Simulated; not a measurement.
# AlHBrCl3: nudged elastic band

System: AlHBrCl3.
Method: RKS PBE0-D4/def2-SVP.

Figures and captions count atoms from 1; the log counts them from 0 in places.

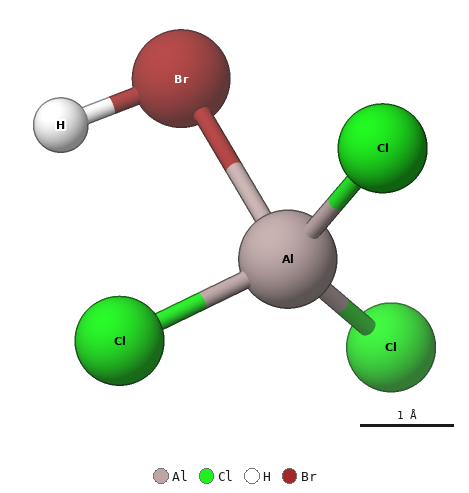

Fig. 1: The starting structure (ball-and-stick view, seen at a tilt). Sticks mark near contacts.

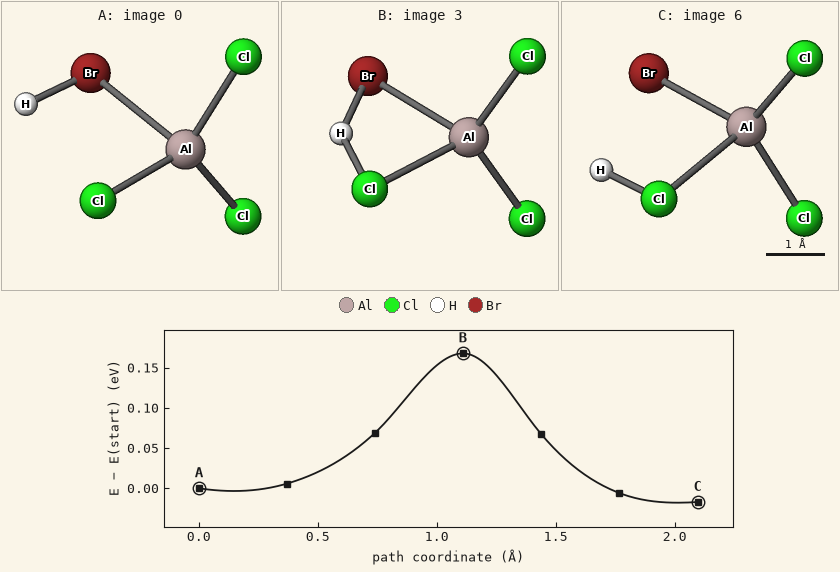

Fig. 2: Images of the last band (counted from 0; ball-and-stick, seen at a tilt) above the energy along the path; the line is a cubic interpolation that uses the forces. The highest image is number 3, 0.168 eV above the start and 0.185 eV above the end (the climbing image); the end lies 0.017 eV below the start. The path is 2.10 Å long. The band converged in 9 iterations. The end points carry forces over 0.1 eV/Å, so they aren't fully relaxed minima and the barriers are approximate.

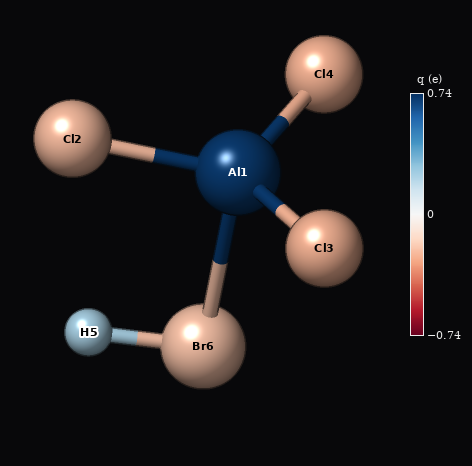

Fig. 3: Mulliken charges, as the colour of each atom (ball-and-stick view, seen at a tilt; atoms are numbered from 1 in the order of the input). By element: Al +0.71, Cl −0.25 to −0.23, H +0.24 and Br −0.21 e.

The input that produced these results follows, with the program's output.

Input file:
```yaml
crystal:
  periodic: [false, false, false]
  atoms:
    - {symbol: Al, position_ang: [-0.147348, 0.586765, -0.519426]}
    - {symbol: Cl, position_ang: [1.844685, 0.080011, -0.946605]}
    - {symbol: Cl, position_ang: [-1.635180, -0.080827, -1.822250]}
    - {symbol: Cl, position_ang: [-0.508472, 2.325812, 0.576921]}
    - {symbol: H, position_ang: [0.895258, -1.675916, 1.260608]}
    - {symbol: Br, position_ang: [-0.449043, -1.235946, 1.450651]}
basis:
  gaussian: {orbitals: def2-SVP}
hamiltonian: {xc: pbe0, dispersion: d4}
neb:
  images: 5
  climbing: true
  max_iterations: 40
  initial_path: idpp
  final_atoms:
    - {symbol: Al, position_ang: [-0.649059, 0.350346, -0.046663]}
    - {symbol: Cl, position_ang: [1.753793, -0.272812, -0.550006]}
    - {symbol: Cl, position_ang: [-1.521880, -0.066507, -1.894628]}
    - {symbol: Cl, position_ang: [-0.393145, 2.344456, 0.508846]}
    - {symbol: H, position_ang: [1.681525, -1.165571, 0.379469]}
    - {symbol: Br, position_ang: [-0.871334, -1.190013, 1.602882]}
```

Run as:
```bash
dft run in.yaml --threads 8 --pin off --events-out ev --progress --plain --max-ram 19148MiB
```

Output:
```
Functional definition: PBE0
  name "PBE0"
  cite "Adamo & Barone, J. Chem. Phys. 110, 6158 (1999) doi:10.1063/1.478522"
  cite "Perdew, Burke & Ernzerhof, Phys. Rev. Lett. 77, 3865 (1996) doi:10.1103/PhysRevLett.77.3865"
  parent pbe
  parameter a = 0.25
  parameter kappa = 0.804
  parameter beta = 0.06672455060314922
  exchange = (1 - a)*pbe_x(kappa = kappa, mu = beta*pi^2/3) + a*exact_x
  correlation = pbe_c(beta = beta)
1069 factors; integrals over basis functions are off by at most 2.5e-4 eV
mean field evaluation 1: about -114186.9014 eV, gradient 1.9e1 eV
mean field evaluation 2: about -114187.0247 eV, gradient 1.8e1 eV
mean field evaluation 4: about -114187.8338 eV, gradient 4.5e-1 eV
mean field evaluation 8: about -114187.8457 eV, gradient 2.5e-2 eV
mean field -114187.84567014 eV, -4196.3259290759 hartree, gradient 2.8e-5 eV, S^2 0.000000; 0 other end points of the search recorded, 0 dependent functions left out
the calculation of the forces begins
reference -114187.84569684 eV, -4196.3259300570 hartree; 50, 50 occupied and 59, 59 virtual orbitals, 1069 factors
1071 factors; integrals over basis functions are off by at most 9.9e-4 eV
mean field evaluation 16: about -114187.0174 eV, gradient 1.7e1 eV
mean field -114187.86228456 eV, -4196.3265396446 hartree, gradient 3.1e-5 eV, S^2 0.000000; 0 other end points of the search recorded, 0 dependent functions left out
[... from here on the field's lines of each further geometry are left out, up to the last ...]
WARN: NEB end point (image 0): max|allowed force component| = 1.277e-1 eV/Å (the criterion of neb.relax_end_points is 1.000e-2). That is over neb.f_tol: it is no minimum, so the barrier can be far off. Relax it first
WARN: NEB end point (image 6): max|allowed force component| = 1.799e-1 eV/Å (the criterion of neb.relax_end_points is 1.000e-2). That is over neb.f_tol: it is no minimum, so the barrier can be far off. Relax it first
NEB iter   1: max|band force component| = 2.260e0 eV/Å  barrier→ = 1.5976 eV  barrier← = 1.6147 eV  Δτ_max = 0.2000 Å  (173 SCF iters)
NEB iter   2: max|band force component| = 3.212e0 eV/Å  barrier→ = 0.9024 eV  barrier← = 0.9194 eV  Δτ_max = 0.1288 Å  (140 SCF iters)
NEB iter   3: max|band force component| = 2.585e0 eV/Å  barrier→ = 0.7514 eV  barrier← = 0.7685 eV  Δτ_max = 0.2000 Å  (139 SCF iters)
NEB iter   4: max|band force component| = 2.926e0 eV/Å  barrier→ = 0.2485 eV  barrier← = 0.2656 eV  Δτ_max = 0.1008 Å  (137 SCF iters)
NEB iter   5: max|band force component| = 7.244e-1 eV/Å  barrier→ = 0.1604 eV  barrier← = 0.1775 eV  Δτ_max = 0.1402 Å  (133 SCF iters)
NEB iter   6: max|band force component| = 2.590e-1 eV/Å  barrier→ = 0.1714 eV  barrier← = 0.1885 eV  CI = image 3  Δτ_max = 0.0511 Å  (132 SCF iters)
NEB iter   7: max|band force component| = 1.888e-1 eV/Å  barrier→ = 0.1687 eV  barrier← = 0.1858 eV  CI = image 3  Δτ_max = 0.0117 Å  (133 SCF iters)
NEB iter   8: max|band force component| = 5.869e-2 eV/Å  barrier→ = 0.1680 eV  barrier← = 0.1851 eV  CI = image 3  Δτ_max = 0.0040 Å  (118 SCF iters)
the calculation of the forces begins
reference -114187.85812593 eV, -4196.3263868177 hartree; 50, 50 occupied and 59, 59 virtual orbitals, 1071 factors
these checks for a lower state are left out or cut short: stability, starts, cluster_reference, orbital_swaps, neighbouring_geometries, increment
1071 factors; integrals over basis functions are off by at most 9.7e-4 eV
mean field -114187.86431404 eV, -4196.3266142266 hartree, gradient 1.9e-6 eV, S^2 0.000000; 0 other end points of the search recorded, 0 dependent functions left out
the calculation of the forces begins
reference -114187.86433981 eV, -4196.3266151738 hartree; 50, 50 occupied and 59, 59 virtual orbitals, 1071 factors
NEB iter   9: max|band force component| = 1.121e-2 eV/Å  barrier→ = 0.1678 eV  barrier← = 0.1849 eV  CI = image 3  Δτ_max = 0.0000 Å  (774 SCF iters)
Total energy: -114187.90134662 eV, -4196.3279751488 hartree
Atom 0 at    -0.347003     0.432392    -0.270816 Å, force    -0.000883     0.001863    -0.001454 eV/Å
Atom 1 at     1.775035    -0.298465    -0.534260 Å, force    -0.001848    -0.000173     0.001042 eV/Å
Atom 2 at    -1.563224    -0.099749    -1.883135 Å, force     0.001704     0.000240     0.000839 eV/Å
Atom 3 at    -0.417066     2.348395     0.557413 Å, force     0.000912    -0.001454    -0.000850 eV/Å
Atom 4 at     0.992202    -1.106267     0.643700 Å, force    -0.007443     0.000866     0.002626 eV/Å
Atom 5 at    -0.440044    -1.276408     1.486998 Å, force     0.007557    -0.001342    -0.002203 eV/Å
Dipole moment:     0.220634    -0.328701     0.226107 e Å
```

The last band as extended XYZ (Å, eV, eV/Å):
```
6
Properties=species:S:1:pos:R:3:forces:R:3 image=0 energy=-114188.06915
Al   -0.1473    0.5868   -0.5194   -0.0230   0.0096   0.0012
Cl    1.8447    0.0800   -0.9466    0.1277  -0.0696   0.0098
Cl   -1.6352   -0.0808   -1.8222   -0.1041  -0.0636  -0.0850
Cl   -0.5085    2.3258    0.5769   -0.0207   0.1145   0.0925
H     0.8953   -1.6759    1.2606    0.0647  -0.0063  -0.0241
Br   -0.4490   -1.2359    1.4507   -0.0445   0.0154   0.0055
6
Properties=species:S:1:pos:R:3:forces:R:3 image=1 energy=-114188.06337
Al   -0.1901    0.5532   -0.4657    0.0140   0.0127  -0.0193
Cl    1.8197   -0.0435   -0.8110    0.0038   0.0277  -0.0296
Cl   -1.6357   -0.0996   -1.8307   -0.0067   0.0029   0.0032
Cl   -0.4974    2.3318    0.5931   -0.0080   0.0002   0.0005
H     0.9291   -1.4687    1.0369    0.0004  -0.0503   0.0502
Br   -0.4257   -1.2734    1.4773   -0.0036   0.0067  -0.0050
6
Properties=species:S:1:pos:R:3:forces:R:3 image=2 energy=-114188.00049
Al   -0.2425    0.4964   -0.3841    0.0854   0.0491  -0.0893
Cl    1.7959   -0.1625   -0.6804    0.0186   0.0924  -0.1014
Cl   -1.6063   -0.1109   -1.8464   -0.0233  -0.0047   0.0172
Cl   -0.4623    2.3325    0.5893   -0.0240  -0.0061   0.0158
H     0.9187   -1.2566    0.8290   -0.0669  -0.1213   0.1531
Br   -0.4035   -1.2990    1.4925    0.0102  -0.0094   0.0046
6
Properties=species:S:1:pos:R:3:forces:R:3 image=3 energy=-114187.90132
Al   -0.3470    0.4324   -0.2708   -0.0009   0.0019  -0.0015
Cl    1.7750   -0.2985   -0.5343   -0.0018  -0.0002   0.0010
Cl   -1.5632   -0.0997   -1.8831    0.0017   0.0002   0.0008
Cl   -0.4171    2.3484    0.5574    0.0009  -0.0015  -0.0008
H     0.9922   -1.1063    0.6437   -0.0074   0.0009   0.0026
Br   -0.4400   -1.2764    1.4870    0.0076  -0.0013  -0.0022
6
Properties=species:S:1:pos:R:3:forces:R:3 image=4 energy=-114188.00150
Al   -0.4710    0.3939   -0.1740   -0.1438  -0.0470   0.1147
Cl    1.7867   -0.3648   -0.4732   -0.0007  -0.0526   0.0531
Cl   -1.5156   -0.0815   -1.9199    0.0298   0.0124  -0.0213
Cl   -0.3711    2.3632    0.5171    0.0277   0.0077  -0.0259
H     1.1685   -1.0818    0.5363    0.2273   0.0419  -0.1488
Br   -0.5975   -1.2292    1.5136   -0.1402   0.0377   0.0280
6
Properties=species:S:1:pos:R:3:forces:R:3 image=5 energy=-114188.07503
Al   -0.5764    0.3780   -0.1085   -0.0396  -0.0040   0.0226
Cl    1.7883   -0.3521   -0.4867   -0.0007   0.0087  -0.0084
Cl   -1.4915   -0.0639   -1.9369    0.0074   0.0048  -0.0046
Cl   -0.3520    2.3699    0.4894    0.0058   0.0015  -0.0079
H     1.3980   -1.1424    0.4894    0.0818  -0.0223  -0.0160
Br   -0.7666   -1.1896    1.5533   -0.0547   0.0114   0.0143
6
Properties=species:S:1:pos:R:3:forces:R:3 image=6 energy=-114188.08624
Al   -0.6409    0.3626   -0.0628   -0.0222  -0.0599   0.0706
Cl    1.7586   -0.3126   -0.5123    0.0467   0.1392  -0.1616
Cl   -1.4851   -0.0545   -1.9240   -0.0642  -0.0415  -0.1435
Cl   -0.3563    2.3565    0.4795    0.0266   0.1524   0.0498
H     1.6501   -1.1949    0.4236   -0.0203  -0.1698   0.1799
Br   -0.9265   -1.1572    1.5959    0.0333  -0.0205   0.0049
```

Results in brief:

```tsv
quantity	value
outcome	converged
highest image above the start	0.168 eV
highest image above the end	0.185 eV
dipole moment (one image of the band)	2.19 D
hardware	8 threads of Arm Neoverse V1, 23 GiB of memory available, shared host
wall time	79 s (CPU time 9.1 min)
peak memory	0.54 GiB
```
